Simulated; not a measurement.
## Relaxing glassy 87SiO2-4Na2O-4ZnO-4SrO (mol %) (67 atoms)

Wanted: the relaxed structure of glassy 87SiO2-4Na2O-4ZnO-4SrO (mol %) (67 atoms) and its electronic structure.

Main program and level: unnamed code; Kohn-Sham DFT, PBE, PAW (set soft_2), plane waves.

## (1) The structure

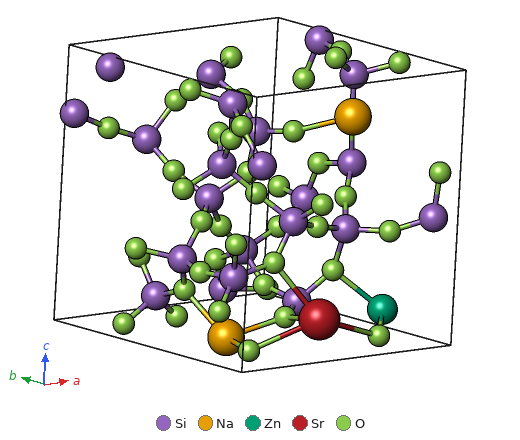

The cell as given, slightly off an axis (silicon purple, sodium orange, zinc teal, strontium red, oxygen green). Bonds to atoms that aren't drawn are left out. Some periodic images of atoms are drawn too.

The cell holds 67 atoms: 20 Si, 2 Na, 1 Zn, 1 Sr and 43 O. Its edges and angles: a = 9.749 Å, b = 9.749 Å, c = 9.749 Å, α = 90.0°, β = 90.0°, γ = 90.0°. 67 atoms (20 Si, 2 Na, 1 Zn, 1 Sr, 43 O) placed at random at 2.44 g/cm³, melted at 4000 K for 10 ps at fixed volume with the Morse and Coulomb pair potential with partial charges (Pedone, Malavasi, Menziani, Cormack and Segre, J. Phys. Chem. B 110, 11780 (2006)). Quenched from 4000 K to 300 K at 50 K/ps and fixed volume, held 10 ps at zero pressure.

Before any run, some limits are plain. The quench rate of 50 K/ps far exceeds what a furnace or splat quench reaches, so expect more defects and frozen-in strain than in a real sample. The starting topology of bonds comes from the classical model. Only the Γ point is sampled, in a cell whose shortest periodic width is 10 Å.

## (2) Single point at the start

A single point comes first, to see the forces before anything moves.

The input, input.yaml:

```yaml
crystal:
  lattice:
    - [9.74851, 0.0, 0.0]
    - [0.0, 9.74851, 0.0]
    - [0.0, 0.0, 9.74851]
  atoms:
    - { symbol: Si, position: [0.1896, 0.55119, 0.28835] }
    - { symbol: Si, position: [0.93834, 0.74019, 0.39657] }
    - { symbol: Si, position: [0.94388, 0.06737, 0.45659] }
    - { symbol: Si, position: [0.64746, 0.73082, 0.24223] }
    - { symbol: Si, position: [0.14738, 0.23042, 0.28703] }
    - { symbol: Si, position: [0.28646, 0.78529, 0.10073] }
    - { symbol: Si, position: [0.34961, 0.94641, 0.63209] }
    - { symbol: Si, position: [0.51931, 0.812, 0.87695] }
    - { symbol: Si, position: [0.0408, 0.99705, 0.74709] }
    - { symbol: Si, position: [0.65124, 0.44054, 0.11055] }
    - { symbol: Si, position: [0.74762, 0.93528, 0.0516] }
    - { symbol: Si, position: [0.89646, 0.47272, 0.90411] }
    - { symbol: Si, position: [0.41532, 0.67348, 0.46341] }
    - { symbol: Si, position: [0.73119, 0.29302, 0.39381] }
    - { symbol: Si, position: [0.41367, 0.22311, 0.46462] }
    - { symbol: Si, position: [0.22976, 0.41415, 0.65419] }
    - { symbol: Si, position: [0.92772, 0.49326, 0.57626] }
    - { symbol: Si, position: [0.00188, 0.78004, 0.95997] }
    - { symbol: Si, position: [0.4941, 0.53154, 0.72601] }
    - { symbol: Si, position: [0.11245, 0.24715, 0.91788] }
    - { symbol: Na, position: [0.32768, 0.449, 0.00957] }
    - { symbol: Na, position: [0.65358, 0.20212, 0.82609] }
    - { symbol: Zn, position: [0.87536, 0.23342, 0.09841] }
    - { symbol: Sr, position: [0.4554, 0.10398, 0.12774] }
    - { symbol: O, position: [0.76234, 0.42745, 0.98653] }
    - { symbol: O, position: [0.03149, 0.10573, 0.87153] }
    - { symbol: O, position: [0.99752, 0.34877, 0.96046] }
    - { symbol: O, position: [0.31017, 0.52706, 0.73884] }
    - { symbol: O, position: [0.89393, 0.4694, 0.74365] }
    - { symbol: O, position: [0.96014, 0.61881, 0.95322] }
    - { symbol: O, position: [0.29832, 0.57865, 0.40927] }
    - { symbol: O, position: [0.52078, 0.35616, 0.08193] }
    - { symbol: O, position: [0.93872, 0.03999, 0.62596] }
    - { symbol: O, position: [0.17067, 0.30855, 0.77282] }
    - { symbol: O, position: [0.41396, 0.07717, 0.55388] }
    - { symbol: O, position: [0.73449, 0.35086, 0.23275] }
    - { symbol: O, position: [0.44461, 0.90881, 0.77167] }
    - { symbol: O, position: [0.31936, 0.21071, 0.32694] }
    - { symbol: O, position: [0.14431, 0.40348, 0.27328] }
    - { symbol: O, position: [0.08634, 0.45392, 0.57177] }
    - { symbol: O, position: [0.27073, 0.61927, 0.15595] }
    - { symbol: O, position: [0.74129, 0.09814, 0.04168] }
    - { symbol: O, position: [0.08045, 0.1544, 0.42642] }
    - { symbol: O, position: [0.19563, 0.9822, 0.68171] }
    - { symbol: O, position: [0.32336, 0.32732, 0.55707] }
    - { symbol: O, position: [0.92161, 0.66007, 0.54382] }
    - { symbol: O, position: [0.81755, 0.15465, 0.40333] }
    - { symbol: O, position: [0.23592, 0.22547, 0.01264] }
    - { symbol: O, position: [0.56729, 0.26277, 0.42319] }
    - { symbol: O, position: [0.5076, 0.57658, 0.56789] }
    - { symbol: O, position: [0.66322, 0.8694, 0.9144] }
    - { symbol: O, position: [0.53708, 0.66366, 0.81251] }
    - { symbol: O, position: [0.79885, 0.72, 0.3141] }
    - { symbol: O, position: [0.81942, 0.39835, 0.48232] }
    - { symbol: O, position: [0.29221, 0.8887, 0.22453] }
    - { symbol: O, position: [0.54253, 0.38846, 0.74906] }
    - { symbol: O, position: [0.63265, 0.59717, 0.1417] }
    - { symbol: O, position: [0.36201, 0.80909, 0.54254] }
    - { symbol: O, position: [0.41562, 0.80954, 0.00898] }
    - { symbol: O, position: [0.99456, 0.8427, 0.80885] }
    - { symbol: O, position: [0.65742, 0.88649, 0.17692] }
    - { symbol: O, position: [0.52666, 0.72686, 0.34174] }
    - { symbol: O, position: [0.06146, 0.65753, 0.31947] }
    - { symbol: O, position: [0.95741, 0.90176, 0.40971] }
    - { symbol: O, position: [0.8961, 0.86507, 0.05071] }
    - { symbol: O, position: [0.15416, 0.80051, 0.00962] }
    - { symbol: O, position: [0.03552, 0.17312, 0.18498] }
kpoints:
  mp_grid: { grid: [1, 1, 1] }
hamiltonian:
  xc: pbe
scf:
  occupations: { method: fixed }
output:
  forces: true
  stress: true
  populations: true
  dos:
    method: { smearing: { sigma: 0.1 } }
    de: 0.1
    projected: { site_lists: { Na: [Na], O: [O], Si: [Si], Sr: [Sr], Zn: [Zn] } }
  eigenvalues: true
```

Run with:

```sh
$ dft run input.yaml --threads 4 --pin off --max-ram 8192MiB --backend cpu --events-out ev --progress --plain --runs-dir out
```

Numbers of over 12 decimals in the logs are rounded to 6 here.

What it wrote:

```text
Engine: dft, x86_64-unknown-linux-gnu
Pseudopotentials: kind: paw
Pseudopotential: Si, paw, valence charge 4, recommended cutoff 420 eV (normal), Si.paw
Pseudopotential: Na, paw, valence charge 9, recommended cutoff 420 eV (normal), Na.paw
Pseudopotential: Zn, paw, valence charge 12, recommended cutoff 420 eV (normal), Zn.paw
Pseudopotential: Sr, paw, valence charge 10, recommended cutoff 420 eV (normal), Sr.paw
Pseudopotential: O, paw, valence charge 6, recommended cutoff 420 eV (normal), O.paw
[... 5 lines on functional and potentials left out ...]
Crystal: 67 atoms, lattice volume = 926.435 Å³
Basis set: ecut = 420 eV, 18037 PW (Γ), exchange–correlation on 144×144×144 points (8 copies of the dense FFT grid, shifted against one another)
Bands: 256, of which v1, the nominal top of the filled ones, is band 189 counted from 1 (188 counted from 0)
Symmetry: 1 space group operations
Space group: P1 (ITA 1), of the structure as read, at distance tolerance 9.7e-5 Å
k-points: 1
[... 11 lines on functional and potentials left out ...]
Initial density: superposition of atomic densities (neutral atoms: chi_scale 0, normalization atom), corrected by the library's trained network
Initial wavefunctions: pseudopotential atomic-orbital guess
Functional: x = pbe(κ = 0.804, μ = 0.219515), c = pbe(β = 0.066725)
SCF iter   1: F=—  HF=-47016.933366 eV  |F-HF|=—  |Δ(HF+E_count)|=         —  Δρ=2.12e-3  dr2=4.41e-2  ethr=1.77e-3  ⟨swp⟩=5.0  Hψ=1018  notcnv=0  defer=63
preconditioner: auto → Resta (q_TF=auto, 2.350 Å⁻¹)  ε∞=3.0  [insulator: Δε(μ)=2.725 eV  Ē_g=16.527 eV  n_scr=202 (ndim 8)  ℏωp=23.5 eV  f_vac=0.178  ε∞_Penn≈3.0]
SCF iter   2: F=—  HF=-47016.935806 eV  |F-HF|=—  |Δ(HF+E_count)|=   2.44e-3  Δρ=1.09e-3  dr2=1.01e-2  ethr=1.17e-5  ⟨swp⟩=3.0  Hψ=481  notcnv=0  defer=65
SCF iter   3: F=—  HF=-47016.938316 eV  |F-HF|=—  |Δ(HF+E_count)|=   2.51e-3  Δρ=4.70e-4  dr2=3.00e-3  ethr=2.67e-6  ⟨swp⟩=2.0  Hψ=347  notcnv=0  defer=65
SCF iter   4: F=—  HF=-47016.938433 eV  |F-HF|=—  |Δ(HF+E_count)|=   1.17e-4  Δρ=1.65e-4  dr2=2.92e-4  ethr=7.94e-7  ⟨swp⟩=2.0  Hψ=336  notcnv=0  defer=65
SCF iter   5: F=—  HF=-47016.938440 eV  |F-HF|=—  |Δ(HF+E_count)|=   6.90e-6  Δρ=9.09e-5  dr2=7.11e-5  ethr=7.72e-8  ⟨swp⟩=2.0  Hψ=380  notcnv=0  defer=65
SCF iter   6: F=—  HF=-47016.940140 eV  |F-HF|=—  |Δ(HF+E_count)|=   1.70e-3  Δρ=2.94e-5  dr2=6.83e-6  ethr=1.88e-8  ⟨swp⟩=2.0  Hψ=377  notcnv=0  defer=64
SCF iter   7: F=—  HF=-47016.940143 eV  |F-HF|=—  |Δ(HF+E_count)|=   2.34e-6  Δρ=1.40e-5  dr2=1.69e-6  ethr=1.81e-9  ⟨swp⟩=2.0  Hψ=381  notcnv=0  defer=64
SCF iter   8: F=—  HF=-47016.940143 eV  |F-HF|=—  |Δ(HF+E_count)|=   6.29e-7  Δρ=4.40e-6  dr2=2.14e-7  ethr=4.46e-10  ⟨swp⟩=2.0  Hψ=335  notcnv=0  defer=64
SCF iter   9: F=-47016.940143 eV  HF=-47016.940143 eV  |F-HF|=5.59e-9  |Δ(HF+E_count)|=   1.52e-7  Δρ=2.33e-6  dr2=4.93e-8  ethr=2.65e-11  ⟨swp⟩=17.0  Hψ=1809  notcnv=0
SCF 1 converged in 9 iterations: F = -47016.940143 eV  dr2 = 4.93e-8
  greatest PAW one-centre occupation: 0.999 electrons in one spin orbital (limit 2), on the Na atom at site 20 (counted from 0), in its partial waves of l = 0
SCF converged after 9 iterations
Free energy (F): -47016.940143 eV
Harris-Foulkes:  -47016.940143 eV  (|F-HF|=5.59e-9)
Internal energy: -47016.940143 eV  (E = F + TS)
E sigma→0 (E₀):  -47016.940143 eV
Fermi energy:    4.210801 eV
--- Per-component energies (eV) ---
  E_band       = -2083.054294
  E_kinetic    = 9206.675276
  E_local      = -29440.223813  (includes V_loc(G=0)·N_el)
  E_nonlocal   = 3605.390686
  E_hartree    = 11028.282425
  E_xc         = -4699.085481
  E_vxc        = -5343.786587  (∫ρ·V_xc dr)
  E_paw        = -22155.575922  (= ΣΔE_a)
  E_vpaw       = -2167.779680  (= ΣTr[D̂ρ^β])
  E_aug_tail   = 0.110281  (compensation charges beyond the density's cutoff)
  E_ewald      = -14562.513596
  E_smearing   = -0.000000  (= −TS)
  E_closure    = 0.000000  (closes the sum)
  Σ components = -47016.940143   (vs F -47016.940143, Δ=0.00e0)
--- Forces (eV/Å), atoms counted from 1 ---
  atom   1  Si     0.37886258     5.96076138    -0.08381819
  atom   2  Si     0.49607689    -0.92484146    -0.04624702
  atom   3  Si     2.32662415    -2.89156016     1.52056852
  atom   4  Si     2.94320831    -0.41664389    -0.08351145
  atom   5  Si    -0.02985600     0.17124375     1.17728614
  atom   6  Si    -1.34029640    -0.18300660     4.29798628
  atom   7  Si     0.25711797    -0.54599495     1.32294475
  atom   8  Si    -2.26542140    -1.37890622     0.06178555
  atom   9  Si     0.86812749    -1.83488725     0.42187055
  atom  10  Si    -0.06733718    -1.28881346     0.26384091
  atom  11  Si     0.74077472    -0.59365258    -2.78223389
  atom  12  Si     1.59348837     1.53446023     0.51979966
  atom  13  Si     3.13111028     1.24604783     0.66919093
  atom  14  Si    -0.74410003     0.88736103    -0.94174016
[...]
atom  66  O     -0.98022263     0.07741534    -1.13289697
  atom  67  O     -0.50570443    -0.29091799    -0.93986150
  max |Σ_I F_I| component: 1.08e-4 eV/Å
--- Stress (GPa, compression-positive) ---
        5.233415      -0.812080      -0.273868
       -0.812082       2.457382       1.641637
       -0.273868       1.641643       6.486618
  P = ⅓ Tr σ = 4.7258 GPa (47.258 kbar)
--- Band table (eV) ---
  k-point 0: bands = ["-47.3836", "-45.8499", "-30.3620", "-19.3600", [... 240 levels ...], "13.1804", "13.1835", "13.2487", "13.2723", "13.3211", "13.4278", "13.4873", "13.5537", "13.5954", "13.6271", "13.6512", "13.7529"]
--- Löwdin populations: 67 sites ---
  site symbol       q [e]
     0     Si      2.2177
     1     Si      2.2036
     2     Si      2.2034
[...]
66      O      6.9354
  spilling = 0.012632 (of n_electrons = 378.000000)
```

Run time: 4.1 s. Hardware: 4 threads of AMD EPYC 9R45, shared host; peak memory 1.2 GiB; 15 s of CPU time.

Read from the output:

```
free energy                                      : -47016.9401 eV
free energy per atom                             : -701.7454 eV/atom
SCF cycles                                       : 9
pressure                                         : 4.726 GPa
r.m.s. force component                           : 1.45 eV/Å
longest force                                    : 5.973 eV/Å
Fermi energy                                     : 4.211 eV
gap (highest filled to lowest empty level) : 2.654 eV
spilling of the projection                       : 0.01263
```

The r.m.s. force component of 1.4 eV/Å and the pressure of 4.7 GPa set the starting point.

Length of the force by element:

| element | coordination | atoms | mean length of the force (eV/Å) | spread | least | most |
| --- | --- | --- | --- | --- | --- | --- |
| Na | all | 2 | 0.507 | 0.0256 | 0.481 | 0.533 |
| O | all | 43 | 1.97 | 1.12 | 0.235 | 4.57 |
| Si | all | 20 | 2.82 | 1.41 | 1.05 | 5.97 |
| Sr | all | 1 | 1.36 | 0 | 1.36 | 1.36 |
| Zn | all | 1 | 0.749 | 0 | 0.749 | 0.749 |

[end of part 1 of 3]

[Logs are printed without paths, hosts, clocks, repeated set-up lines and the standing remarks that a program may print on its own settings, such as how far it seeks lower states.]

[Hosts, paths, dates, database ids (printed as entryN), source tags and the programs' standing remarks are cut or masked in the printed files.]
